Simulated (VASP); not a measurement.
# Zone-centre vibrations of BiTeI

BiTeI in the trigonal space group P3m1, with a = 4.338 Å and c = 6.869 Å. Zone-centre modes computed with PBEsol in VASP, at the computed lattice constants. Each line is drawn with a width of 4 cm⁻¹, chosen for the plot; the lines are those of transverse modes, and the longitudinal ones of polar modes lie higher.

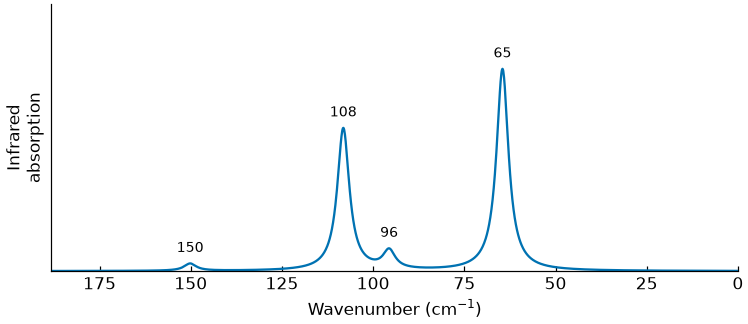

The primitive cell has three atoms, so there are 6 optical modes at the zone centre; they fall on four frequencies. In the infrared spectrum the mode at 64.5 cm⁻¹ is the strongest.

Its layers are held together partly by dispersion forces, which PBEsol leaves out, so spacings and soft modes between them are uncertain.

Measured cost: 13 min on 2 MPI ranks of Intel Xeon Platinum 8488C (Sapphire Rapids), shared host (VASP, DFPT phonons and dielectric response, PBEsol, BiTeI, 3 atoms, k-mesh 8×8×4, cutoff 450 eV).
